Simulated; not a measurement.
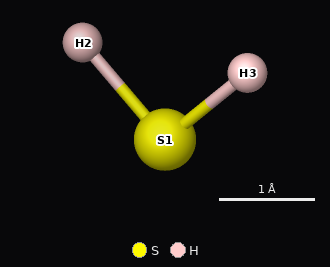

Fig. 1: The input geometry (ball-and-stick view, seen at a tilt; atoms are numbered from 1 in the order of the input).

**Single-point calculation of H2S**

System: H2S.
Method: RKS wB97M-V/def2-SVP.

The geometry is one partner of a complex, in the basis of both. The input adds 3 ghost centres (basis functions without nuclei or electrons, not drawn) at the places of a partner molecule, so the energy is that in the basis of the pair. The geometry comes from this level: PBE0-D4/def2-TZVP.

### What the program printed
```
Functional definition: wB97M-V
  name "wB97M-V"
  cite "Mardirossian & Head-Gordon, J. Chem. Phys. 144, 214110 (2016) doi:10.1063/1.4952647"
  cite "Becke, J. Chem. Phys. 107, 8554 (1997) doi:10.1063/1.475007"
  cite "Vydrov & Van Voorhis, J. Chem. Phys. 133, 244103 (2010) doi:10.1063/1.3521275"
  # Of w^i u^j: cxij and so on, Table III.
  parameter omega = 0.3/bohr
  parameter cx = 0.15
  parameter cx01 = 1.007
  parameter cx10 = 0.259
  parameter css00 = 0.443
  parameter css04 = -1.437
  parameter css10 = -4.535
  parameter css20 = -3.390
  parameter css43 = 4.278
  parameter cos00 = 1.000
  parameter cos10 = 1.358
  parameter cos20 = 2.924
  parameter cos21 = -8.812
  parameter cos60 = -1.390
  parameter cos61 = 9.142
  parameter b = 6.0
  parameter c = 0.01
  gx(w, u) = 1 - cx + cx01*u + cx10*w
  gss(w, u) = css00 + css04*u^4 + css10*w + css20*w^2 + css43*w^4*u^3
  gos(w, u) = cos00 + cos10*w + (cos20 + cos21*u)*w^2 + (cos60 + cos61*u)*w^6
  exchange = spin_sum(e_x_unif_sr(omega)*gx(b97_w, b97_u_x)) + cx*exact_x_sr(omega) + exact_x_lr(omega)
  correlation = spin_sum(e_c_pw_mod_same_spin*gss(b97_w, b97_u_same))
      + integral(e_c_pw_mod_opposite_spin*gos(b97_w_opposite, b97_u_opposite)) + vv10(b, c)
675 factors; their error is unknown
167 factors; integrals over basis functions are off by at most 3.2e-5 eV
mean field evaluation 1: about -10863.3025 eV, gradient 9.5e0 eV
mean field evaluation 2: about -10863.5896 eV, gradient 5.0e0 eV
mean field evaluation 4: about -10863.6519 eV, gradient 9.6e-2 eV
mean field evaluation 8: about -10863.6771 eV, gradient 7.5e-4 eV
mean field -10863.67706728 eV, -399.2327685578 hartree, gradient 2.9e-5 eV, S^2 0.000000; 0 other end points of the search recorded, 0 dependent functions left out
reference -10863.67709755 eV, -399.2327696702 hartree; 9, 9 occupied and 61, 61 virtual orbitals, 675 factors
Total energy: -10863.67709755 eV, -399.2327696702 hartree
```

This output came from the following input.

### The input
```yaml
crystal:
  periodic: [false, false, false]
  atoms:
    - {symbol: S, position_ang: [-0.112128, -0.981934, -1.590467]}
    - {symbol: H, position_ang: [-0.726039, 0.041754, -2.203156]}
    - {symbol: H, position_ang: [1.105885, -0.486988, -1.858195]}
basis:
  gaussian:
    orbitals: def2-SVP
    ghost_atoms:
      - {symbol: Se, position_ang: [0.022645, 1.139404, 2.008499]}
      - {symbol: H, position_ang: [-0.201319, -0.036099, 2.856290]}
      - {symbol: H, position_ang: [-0.089144, 0.323863, 0.786928]}
hamiltonian: {xc: {name: wB97M-V}}
```

Launched with:
```bash
dft run in.yaml --threads 2 --pin off --events-out ev --progress --plain --max-ram 5222MiB
```

### Summary

```tsv
quantity	value
outcome	converged
total energy	−10863.6771 eV
SCF solution under orbital rotations	stable
hardware	2 threads of Arm Neoverse V1, 23 GiB of memory available, shared host
wall time	2.1 s (CPU time 4 s)
peak memory	0.39 GiB
```
